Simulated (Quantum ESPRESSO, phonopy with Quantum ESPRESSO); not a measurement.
# RbH (Fm-3m): linear response and finite displacements, part 2 of 4

Aim: phonons of RbH (Fm-3m) by perturbation theory and by displaced supercells.

Quantum ESPRESSO 7.5; DFT LDA, scalar-relativistic, plane waves, PseudoDojo norm-conserving pseudopotentials.

So far. Step 2 (A first look): A gap of 2.5 eV opens on this mesh, so the crystal is taken as an insulator; the start stands at -1.5 GPa. Step 4 (Ground state): The cell stands at -0.0030 GPa, close enough for phonons. The relaxed cell has a = 5.786 Å (conventional setting).

The database entry behind the starting cell differs from later determinations by our own check (0.1 to 0.3 % short, probably kX units), so it need not match the best structure at ambient conditions.

**5. Linear response on the mesh**

Linear response treats each wavevector in the unit cell, with no supercell; the 2×2×2 mesh fixes the range of the force constants to be had.

The input, ph.in:

```
phonons
&INPUTPH
  prefix = 'x'
  outdir = './tmp'
  fildyn = 'x.dyn'
  tr2_ph = 1.0d-18
  epsil  = .true.
  ldisp  = .true.
  nq1    = 2
  nq2    = 2
  nq3    = 2
/
```

Command:

```sh
$ OMP_NUM_THREADS=1 mpirun -n 2 ph.x -nk 2 -in ph.in > ph.out
```

Numbers of over 12 decimals in the logs are rounded to 6 here.

The program printed:

```text
[banners, grids, parts of the stress and lines that vanish by symmetry left out]
[banner, memory and clock lines left out]
Program PHONON v.7.5

     ./tmp/x.save/

     IMPORTANT: XC functional enforced from input :
     Exchange-correlation= PW
                           (   1   4   0   0   0   0   0)
     Any further DFT definition will be discarded
     Please, verify this is what you really want

     G-vector sticks info

     Reading collected, re-writing distributed wavefunctions in ./tmp/

     Dynamical matrices for ( 2, 2, 2)  uniform grid of q-points
     (   3 q-points):
       N         xq(1)         xq(2)         xq(3)
       1   0.000000000   0.000000000   0.000000000
       2   0.500000000  -0.500000000   0.500000000
       3   0.000000000  -1.000000000   0.000000000

     Number and degeneracy of irreps per q-point
       N         xq(1)         xq(2)         xq(3)   N irreps
       1   0.000000000   0.000000000   0.000000000       2
        3   3
       2   0.500000000  -0.500000000   0.500000000       4
        1   2   1   2
       3   0.000000000  -1.000000000   0.000000000       4
        1   1   2   2

     Calculation of q =    0.0000000   0.0000000   0.0000000

     phonons

     bravais-lattice index     =            2
     lattice parameter (alat)  =      10.9339  a.u.
     unit-cell volume          =     326.7853 (a.u.)^3
     number of atoms/cell      =            2
     number of atomic types    =            2
     kinetic-energy cut-off    =      74.0000  Ry
     charge density cut-off    =     296.0000  Ry
     convergence threshold     =      1.0E-18
     beta                      =       0.7000
     number of iterations used =            4
     Exchange-correlation= PW
                           (   1   4   0   0   0   0   0)

     celldm(1)=   10.93388  celldm(2)=    0.00000  celldm(3)=    0.00000
     celldm(4)=    0.00000  celldm(5)=    0.00000  celldm(6)=    0.00000

     crystal axes: (cart. coord. in units of alat)
               a(1) = ( -0.5000  0.0000  0.5000 )
               a(2) = (  0.0000  0.5000  0.5000 )
               a(3) = ( -0.5000  0.5000  0.0000 )

     reciprocal axes: (cart. coord. in units 2 pi/alat)
               b(1) = ( -1.0000 -1.0000  1.0000 )
               b(2) = (  1.0000  1.0000  1.0000 )
               b(3) = ( -1.0000  1.0000 -1.0000 )

     Atoms inside the unit cell:

     Cartesian axes

     site n.  atom      mass           positions (alat units)
        1  Rb     85.4678   tau(    1) = (    0.00000    0.00000    0.00000  )
        2  H       1.0080   tau(    2) = (   -0.50000    0.50000    0.50000  )

     Computing dynamical matrix for
                    q = (   0.0000000   0.0000000   0.0000000 )

     49 Sym.Ops. (with q -> -q+G )

     G cutoff =  896.3555  (  27989 G-vectors)     FFT grid: ( 45, 45, 45)
     number of k points=    16

     PseudoPot. # 1 for Rb read from file:
     ./pseudo/Rb.upf
     Pseudo is Norm-conserving + core correction, Zval =  9.0

     PseudoPot. # 2 for H  read from file:
     ./pseudo/H.upf
     Pseudo is Norm-conserving, Zval =  1.0

     Mode symmetry, O_h (m-3m)  point group:

     Electric field:
     Dielectric constant
     Born effective charges in two ways

     Atomic displacements:
     There are    2 irreducible representations

     Representation     1      3 modes -  To be done

     Representation     2      3 modes -  To be done

     Alpha used in Ewald sum =   2.8000

     Electric Fields Calculation

      thresh= 1.000E-02 alpha_mix =  0.700 |ddv_scf|^2 =  1.882E-08

      [... iterations left out ...]
      thresh= 1.690E-10 alpha_mix =  0.700 |ddv_scf|^2 =  1.839E-19

     End of electric fields calculation

          Dielectric constant in cartesian axis

          (       3.156601993      -0.000000000       0.000000000 )
          (      -0.000000000       3.156601993       0.000000000 )
          (       0.000000000      -0.000000000       3.156601993 )

          Effective charges (d Force / dE) in cartesian axis without acoustic sum rule applied (asr)

           atom    1  Rb    Mean Z*:        1.03267
      Ex  (        1.03267       -0.00000       -0.00000 )
      Ey  (       -0.00000        1.03267       -0.00000 )
      Ez  (        0.00000       -0.00000        1.03267 )
           atom    2  H     Mean Z*:       -1.03436
      Ex  (       -1.03436       -0.00000       -0.00000 )
      Ey  (       -0.00000       -1.03436        0.00000 )
      Ez  (       -0.00000        0.00000       -1.03436 )

          Effective charges Sum: Mean:       -0.00169
             -0.00169       -0.00000       -0.00000
             -0.00000       -0.00169       -0.00000
             -0.00000       -0.00000       -0.00169

          Effective charges (d Force / dE) in cartesian axis with asr applied:
           atom    1  Rb    Mean Z*:        1.03351
      E*x (        1.03351       -0.00000        0.00000 )
      E*y (       -0.00000        1.03351       -0.00000 )
      E*z (        0.00000       -0.00000        1.03351 )
           atom    2  H     Mean Z*:       -1.03351
      E*x (       -1.03351        0.00000       -0.00000 )
      E*y (        0.00000       -1.03351        0.00000 )
      E*z (       -0.00000        0.00000       -1.03351 )

     Representation #   1 modes #   1   2   3

     Self-consistent Calculation

      thresh= 1.000E-02 alpha_mix =  0.700 |ddv_scf|^2 =  3.079E-09

      [... iterations left out ...]
      thresh= 2.687E-10 alpha_mix =  0.700 |ddv_scf|^2 =  1.989E-20

     End of self-consistent calculation

     Convergence has been achieved

     Representation #   2 modes #   4   5   6

     Self-consistent Calculation

      thresh= 1.000E-02 alpha_mix =  0.700 |ddv_scf|^2 =  2.617E-07

      [... iterations left out ...]
      thresh= 4.493E-10 alpha_mix =  0.700 |ddv_scf|^2 =  2.060E-19

     End of self-consistent calculation

     Convergence has been achieved

     Number of q in the star =    1
     List of q in the star:
          1   0.000000000   0.000000000   0.000000000

          Dielectric constant in cartesian axis

          (       3.156601993      -0.000000000       0.000000000 )
          (      -0.000000000       3.156601993       0.000000000 )
          (       0.000000000      -0.000000000       3.156601993 )

          Effective charges (d Force / dE) in cartesian axis without acoustic sum rule applied (asr)

           atom    1  Rb    Mean Z*:        1.03267
      Ex  (        1.03267       -0.00000       -0.00000 )
      Ey  (       -0.00000        1.03267       -0.00000 )
      Ez  (        0.00000       -0.00000        1.03267 )
           atom    2  H     Mean Z*:       -1.03436
      Ex  (       -1.03436       -0.00000       -0.00000 )
      Ey  (       -0.00000       -1.03436        0.00000 )
      Ez  (       -0.00000        0.00000       -1.03436 )

          Effective charges Sum: Mean:       -0.00169
             -0.00169       -0.00000       -0.00000
             -0.00000       -0.00169       -0.00000
             -0.00000       -0.00000       -0.00169

          Effective charges (d Force / dE) in cartesian axis with asr applied:
           atom    1  Rb    Mean Z*:        1.03351
      E*x (        1.03351       -0.00000        0.00000 )
      E*y (       -0.00000        1.03351       -0.00000 )
      E*z (        0.00000       -0.00000        1.03351 )
           atom    2  H     Mean Z*:       -1.03351
      E*x (       -1.03351        0.00000       -0.00000 )
      E*y (        0.00000       -1.03351        0.00000 )
      E*z (       -0.00000        0.00000       -1.03351 )

          Effective charges (d P / du) in cartesian axis

           atom      1Rb
      Px  (        1.03267        0.00000       -0.00000 )
      Py  (        0.00000        1.03267        0.00000 )
      Pz  (       -0.00000        0.00000        1.03267 )
           atom      2H
      Px  (       -1.03436        0.00000        0.00000 )
      Py  (        0.00000       -1.03436       -0.00000 )
      Pz  (        0.00000       -0.00000       -1.03436 )

     Diagonalizing the dynamical matrix

     q = (    0.000000000   0.000000000   0.000000000 )

 **************************************************************************
     freq (    1) =       0.014821 [THz] =       0.494376 [cm-1]
     freq (    2) =       0.014821 [THz] =       0.494376 [cm-1]
     freq (    3) =       0.014821 [THz] =       0.494376 [cm-1]
     freq (    4) =      14.462684 [THz] =     482.423196 [cm-1]
     freq (    5) =      14.462684 [THz] =     482.423196 [cm-1]
     freq (    6) =      14.462684 [THz] =     482.423196 [cm-1]
 **************************************************************************

     Mode symmetry, O_h (m-3m)  point group:

     freq (   1-   3) =          0.5  [cm-1]   --> T_1u G_15  G_4- I
     freq (   4-   6) =        482.4  [cm-1]   --> T_1u G_15  G_4- I

     Calculation of q =    0.5000000  -0.5000000   0.5000000
     [... set-up and bands at k+q left out ...]

     Mode symmetry, D_3d (-3m)  point group:

     Atomic displacements:
     There are    4 irreducible representations

     Representation     1      1 modes -  To be done

     Representation     2      2 modes -  To be done

     Representation     3      1 modes -  To be done

     Representation     4      2 modes -  To be done

     Message from routine init_vloc:
     Interpolation table for Vloc re-allocated

     Alpha used in Ewald sum =   2.8000

     Representation #   1 mode #   1

     Self-consistent Calculation

      thresh= 1.000E-02 alpha_mix =  0.700 |ddv_scf|^2 =  7.592E-07

      [... iterations left out ...]
      thresh= 3.287E-10 alpha_mix =  0.700 |ddv_scf|^2 =  1.109E-19

     End of self-consistent calculation

     Convergence has been achieved

     Representation #   2 modes #   2   3

     Self-consistent Calculation

[...]
[... iterations left out ...]
[...]
End of self-consistent calculation

     Convergence has been achieved

     Representation #   3 mode #   4

     Self-consistent Calculation

[...]
[... iterations left out ...]
[...]
End of self-consistent calculation

     Convergence has been achieved

     Representation #   4 modes #   5   6

     Self-consistent Calculation

[...]
[... iterations left out ...]
[...]
End of self-consistent calculation

     Convergence has been achieved

     Number of q in the star =    4
     List of q in the star:
          1   0.500000000  -0.500000000   0.500000000
          2   0.500000000   0.500000000  -0.500000000
          3  -0.500000000  -0.500000000  -0.500000000
          4   0.500000000  -0.500000000  -0.500000000

     Diagonalizing the dynamical matrix

     q = (    0.500000000  -0.500000000   0.500000000 )

 **************************************************************************
     freq (    1) =       1.712973 [THz] =      57.138619 [cm-1]
     freq (    2) =       1.712973 [THz] =      57.138619 [cm-1]
     freq (    3) =       2.862944 [THz] =      95.497534 [cm-1]
     freq (    4) =      16.700792 [THz] =     557.078442 [cm-1]
     freq (    5) =      16.700792 [THz] =     557.078442 [cm-1]
     freq (    6) =      22.769406 [THz] =     759.505624 [cm-1]
 **************************************************************************

     Mode symmetry, D_3d (-3m)  point group:

     freq (   1-   2) =         57.1  [cm-1]   --> E_u  L_3'
     freq (   3-   3) =         95.5  [cm-1]   --> A_2u L_2'
     freq (   4-   5) =        557.1  [cm-1]   --> E_g  L_3
     freq (   6-   6) =        759.5  [cm-1]   --> A_1g L_1

     Calculation of q =    0.0000000  -1.0000000   0.0000000
     [... set-up and bands at k+q left out ...]

     Mode symmetry, D_4h(4/mmm) point group:

     Atomic displacements:
     There are    4 irreducible representations

     Representation     1      1 modes -  To be done

     Representation     2      1 modes -  To be done

     Representation     3      2 modes -  To be done

     Representation     4      2 modes -  To be done

     Alpha used in Ewald sum =   2.8000

     Representation #   1 mode #   1

     Self-consistent Calculation

[...]
[... iterations left out ...]
[...]
End of self-consistent calculation

     Convergence has been achieved

     Representation #   2 mode #   2

     Self-consistent Calculation

[...]
[... iterations left out ...]
[...]
End of self-consistent calculation

     Convergence has been achieved

     Representation #   3 modes #   3   4

     Self-consistent Calculation

      thresh= 1.000E-02 alpha_mix =  0.700 |ddv_scf|^2 =  1.703E-08

      [... iterations left out ...]
      thresh= 1.994E-10 alpha_mix =  0.700 |ddv_scf|^2 =  5.825E-20

     End of self-consistent calculation

     Convergence has been achieved

     Representation #   4 modes #   5   6

     Self-consistent Calculation

      thresh= 1.000E-02 alpha_mix =  0.700 |ddv_scf|^2 =  1.131E-06

      [... iterations left out ...]
      thresh= 1.208E-10 alpha_mix =  0.700 |ddv_scf|^2 =  2.935E-20

     End of self-consistent calculation

     Convergence has been achieved

     Number of q in the star =    3
     List of q in the star:
          1   0.000000000  -1.000000000   0.000000000
          2  -1.000000000   0.000000000   0.000000000
          3   0.000000000   0.000000000   1.000000000

     Diagonalizing the dynamical matrix

     q = (    0.000000000  -1.000000000   0.000000000 )

 **************************************************************************
     freq (    1) =       1.532145 [THz] =      51.106847 [cm-1]
     freq (    2) =       1.532145 [THz] =      51.106847 [cm-1]
     freq (    3) =       2.766404 [THz] =      92.277297 [cm-1]
     freq (    4) =      15.778201 [THz] =     526.304144 [cm-1]
     freq (    5) =      15.778201 [THz] =     526.304144 [cm-1]
     freq (    6) =      18.271278 [THz] =     609.464233 [cm-1]
 **************************************************************************

     Mode symmetry, D_4h(4/mmm) point group:

     freq (   1-   2) =         51.1  [cm-1]   --> E_u  X_5' M_5'
     freq (   3-   3) =         92.3  [cm-1]   --> A_2u X_4' M_4'
     freq (   4-   5) =        526.3  [cm-1]   --> E_u  X_5' M_5'
     freq (   6-   6) =        609.5  [cm-1]   --> A_2u X_4' M_4'
```

The job ended after 9.3 min (2 MPI ranks of Arm Neoverse N1, shared host; 17 min of CPU time).

This step gave:

```
miss of the charge sum rule                                        : 0.001690 e
largest acoustic frequency at the zone centre before the sum rule  : 0.49 cm⁻¹
highest optical zone-centre mode (no LO-TO term)                   : 482.4 cm⁻¹
lowest optical zone-centre mode                                    : 482.4 cm⁻¹
mean high-frequency dielectric constant                            : 3.157
largest Born charge in size (third of the trace)                   : 1.034 e
lowest mode on the q mesh (acoustic ones at the zone centre apart) : 51.11 cm⁻¹
```

Frequencies (cm⁻¹) at each irreducible wavevector; negative means imaginary. Frequencies by wavevector:

```tsv
q (fractions)	star	mode 1	mode 2	mode 3	mode 4	mode 5	mode 6
0 0 0	1	0.49	0.49	0.49	482.4	482.4	482.4
0 0 -0.5	4	57.14	57.14	95.5	557.1	557.1	759.5
0 -0.5 -0.5	3	51.11	51.11	92.28	526.3	526.3	609.5
```

Optical modes; normalised displacements of the dynamical-matrix file. The modes at Γ (shares of kinetic energy by element, %):

```tsv
mode	frequency (cm⁻¹)	symmetry	Rb %	H %
1	482.4	T1u	1	99
2	482.4	T1u	1	99
3	482.4	T1u	1	99
```

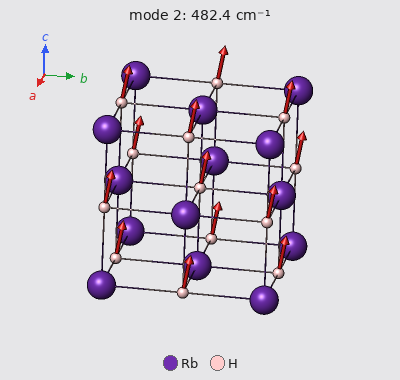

Displacement patterns of mode 2 at Γ; arrows are exaggerated. Some periodic images of atoms are drawn too.

Born charge (rows field, columns displacement), before the sum rule (e), principal values of the symmetric part by kind of site:

```tsv
atom	atoms with these values	low	middle	high	mean
Rb1	1	1.03	1.03	1.03	1.03
H2	1	-1.03	-1.03	-1.03	-1.03
```

In full for H2:

```
-1.03  0.00  0.00
 0.00 -1.03  0.00
 0.00  0.00 -1.03
```

High-frequency dielectric tensor:

```
3.16 0.00 0.00
0.00 3.16 0.00
0.00 0.00 3.16
```

The acoustic modes at Γ come out as far as 0.5 cm⁻¹ from zero, where they should vanish, a small numerical error; the Born charges miss their sum rule by 0.0017 e, which is good.

**6. Force constants in real space**

The dynamical matrices of the mesh are Fourier-transformed to force constants in real space, after the long-range dipole part is taken out.

The input, q2r.in:

```
&INPUT
  fildyn = 'x.dyn'
  zasr   = 'simple'
  flfrc  = 'x.fc'
/
```

Command:

```sh
$ q2r.x < q2r.in > q2r.out
```

The program printed:

```text
[banners, grids, parts of the stress and lines that vanish by symmetry left out]
[banner, memory and clock lines left out]
Program Q2R v.7.5

  reading grid info from file x.dyn0

  reading force constants from file x.dyn1
 macroscopic fields = T
   3.15660  -0.00000   0.00000
  -0.00000   3.15660  -0.00000
[...]
na=            1
[...]
na=            2
[...]
-0.00000  -1.03436   0.00000
  -0.00000   0.00000  -1.03436
  alpha Ewald:    3.028228
  nqs=            1
 q=   0.00000000  0.00000000  0.00000000
  reading force constants from file x.dyn2
  alpha Ewald:    3.028228
  nqs=            4
 q=   0.50000000 -0.50000000  0.50000000
[...]
reading force constants from file x.dyn3
  alpha Ewald:    3.028228
  nqs=            3
[...]
q=  -1.00000000  0.00000000  0.00000000
 q=   0.00000000  0.00000000  1.00000000

      q-space grid ok, #points =    8

      fft-check success (sum of imaginary terms < 10^-12)
```

Elapsed: 0.57 s, on 1 thread.

**7. Dispersion**

From the force constants any wavevector is cheap; points of the mesh come back as solved, but for the sum rule and, in polar crystals, the LO-TO term at Γ; the rest is interpolation.

The input, matdyn.in:

```
&INPUT
  asr              = 'simple'
  flfrc            = 'x.fc'
  flfrq            = 'x.freq'
  flvec            = 'x.modes'
  q_in_band_form   = .true.
  q_in_cryst_coord = .true.
/
8
  0.0000000   0.0000000   0.0000000  12  ! GAMMA
  0.0000000   0.5000000   0.5000000  12  ! X
  0.0000000   0.6250000   0.3750000   1  ! U
 -0.3750000   0.3750000   0.0000000  12  ! K
  0.0000000   0.0000000   0.0000000  12  ! GAMMA
  0.0000000   0.5000000   0.0000000  12  ! L
 -0.2500000   0.5000000   0.2500000  12  ! W
  0.0000000   0.5000000   0.5000000   1  ! X
```

Command:

```sh
$ matdyn.x -in matdyn.in > matdyn.out
```

The program printed:

```text
[banner, memory and clock lines left out]
Program MATDYN v.7.5

 mass for atomic type   1 not given; uses mass from file x.fc
 mass for atomic type   2 not given; uses mass from file x.fc
```

Elapsed: 0.58 s, on 1 thread.

This step gave:

* lowest frequency on the path: 0 cm⁻¹

Matdyn.x, sum rule simple. Phonon branches along the path, in cm⁻¹:

```tsv
point	branch 1	branch 2	branch 3	branch 4	branch 5	branch 6
Γ	0	0	0	482	482	760
X	51	51	92	526	526	610
U	56	74	83	534	599	604
jump to K	56	74	83	534	599	604
Γ	0	0	0	482	482	760
L	57	57	96	557	557	760
W	68	75	75	565	586	586
X	51	51	92	526	526	610
```

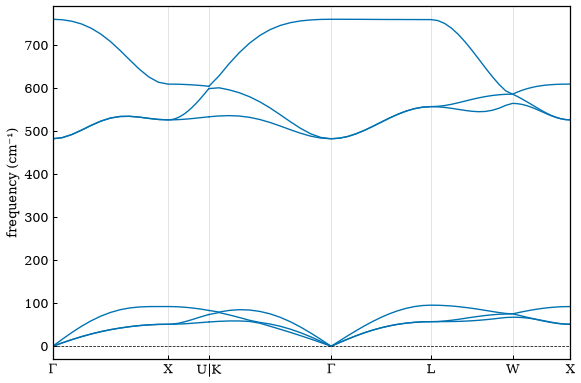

Phonon branches along the path.

All branches are real along the path.

**8. Sums over the zone**

Sums over the zone need many more wavevectors than were solved, so the interpolation is sampled on a dense mesh.

The input, matdyn.in:

```
&INPUT
  asr    = 'simple'
  flfrc  = 'x.fc'
  dos    = .true.
  fldos  = 'x.dos'
  nk1    = 13
  nk2    = 13
  nk3    = 13
  deltaE = 1.0
/
```

Command:

```sh
$ matdyn.x -in matdyn.in > matdyn.out
```

The program printed:

```text
[banner, memory and clock lines left out]
Program MATDYN v.7.5

 mass for atomic type   1 not given; uses mass from file x.fc
 mass for atomic type   2 not given; uses mass from file x.fc
```

Elapsed: 7.3 s, on 1 thread.

This step gave:

```
share of modes beyond 3i cm⁻¹ on the dense interpolated mesh : 0
zero-point energy per atom                                   : 61.28 meV
heat capacity at 300 K                                       : 18.99 J/(mol atoms K)
vibrational entropy at 300 K                                 : 30.62 J/(mol atoms K)
```

The phonon density of states has structure finer than the step of the table below, so its rows give means over 25 cm⁻¹, whole bins alone (the curve runs from 0 to 760 cm⁻¹). Peaks (cm⁻¹: height): total 55.0: 0.101, 85.0: 0.0888, 540.0: 0.0637; H 540.0: 0.0636, 750.0: 0.00999; Rb 55.0: 0.101, 85.0: 0.0887.

Tetrahedra. Table of phonon density of states by wavenumber; means over each step; values in 1/cm⁻¹/cell:

```tsv
wavenumber (cm⁻¹)	total	H	Rb
25	0.00558	4.3e-5	0.00553
50	0.0567	1.8e-4	0.0565
75	0.0448	7.6e-5	0.0447
100	0.0126	9.0e-6	0.0126
125	0	0	0
150	0	0	0
175	0	0	0
200	0	0	0
225	0	0	0
250	0	0	0
275	0	0	0
300	0	0	0
325	0	0	0
350	0	0	0
375	0	0	0
400	0	0	0
425	0	0	0
450	0	0	0
475	1.2e-4	1.2e-4	1.0e-6
500	0.00354	0.00351	2.7e-5
525	0.0212	0.0211	8.3e-5
550	0.0367	0.0366	8.9e-5
575	0.0168	0.0168	3.4e-5
600	0.00349	0.00349	2.5e-6
625	0.00579	0.00579	0
650	0.00529	0.00529	0
675	0.00568	0.00568	5.0e-7
700	0.00638	0.00637	9.5e-6
725	0.00744	0.00742	1.7e-5
```

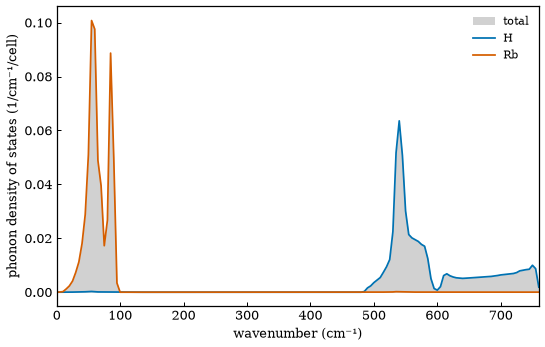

Phonon density of states against wavenumber.

Harmonic thermodynamic functions per atom, summed over the density of states scaled to three modes an atom; melting is ignored. Thermodynamic functions:

```tsv
T (K)	F_vib (meV/atom)	S (J/mol-atom/K)	C_V (J/mol-atom/K)
0	61.28	0	0
50	60	6.926	9.369
100	54.34	14.35	11.79
200	34.35	23.61	15.59
300	6.12	30.62	18.99
400	-28.7	36.4	21.04
500	-69	41.23	22.25
600	-113.9	45.36	22.99
700	-162.8	48.94	23.47
800	-215.2	52.1	23.79
900	-270.7	54.91	24.02
1000	-328.9	57.45	24.19
```

At 300 K the heat capacity has reached 76 % of the Dulong-Petit value.

[end of part 2 of 4]

[Host names and launcher messages were left out of these logs when they were recorded.]

[Logs are printed without paths, hosts, clocks, repeated set-up lines and the standing remarks that a program may print on its own settings, such as how far it seeks lower states.]

[Hosts, paths, dates, database ids (printed as entryN), source tags and the programs' standing remarks are cut or masked in the printed files.]
